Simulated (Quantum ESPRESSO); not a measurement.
# Does LaCo₂P₂ want to be a ferromagnet?

LaCo₂P₂, tetragonal, space group I4/mmm (No. 139), a = 3.800 Å and c = 11.014 Å. The total spin moment was held at a series of values (the cell holds 5 atoms), calculated in Quantum ESPRESSO with the PBEsol functional (a plane-wave cutoff of 544 eV and 10 × 10 × 10 k-points). The second plot shows the slope dE/dM, which is the magnetic field needed to hold each moment (1 meV/μB is 17.3 T). Energies count from the state without a moment.

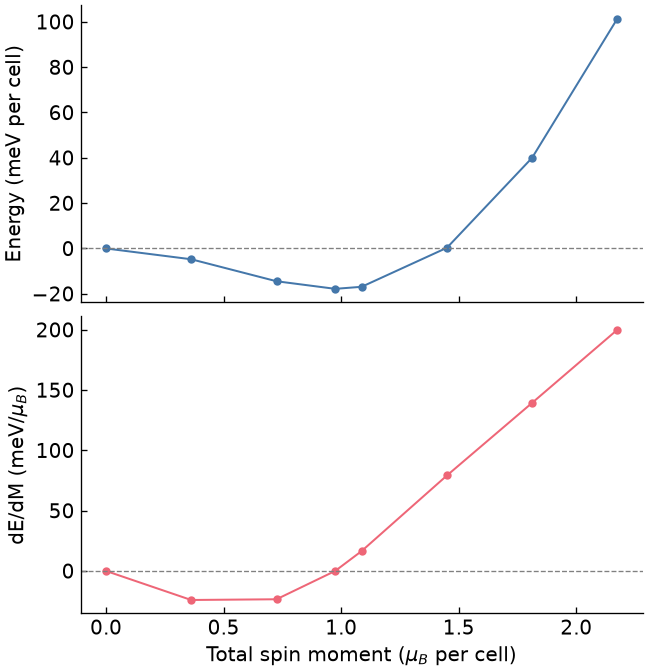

The curve falls from the start: without spin the crystal is unstable towards a moment, as by Stoner's criterion. A run with a free moment settles at 0.97 μB per cell, where the slope vanishes. The lowest point of the curve is 17.8 meV below the state without spin. Holding 2.17 μB would take about 3500 T. The real crystal is a ferromagnet below about 130 K (arXiv:2107.02560). The cell is a computed one from the Materials Project, not a measured one.

Wall times in the study that this comes from, which may hold more runs than are used here (Quantum ESPRESSO's pw.x, SCF, PBEsol, spin-polarised, LaCo2P2, 5 atoms, k-mesh 10×10×10, cutoff 544.2 eV): 8 runs, 5.5 to 7 min each, on 4 MPI ranks of Arm Neoverse V1, shared host.

[This study's Quantum ESPRESSO runs used version 7.5.]
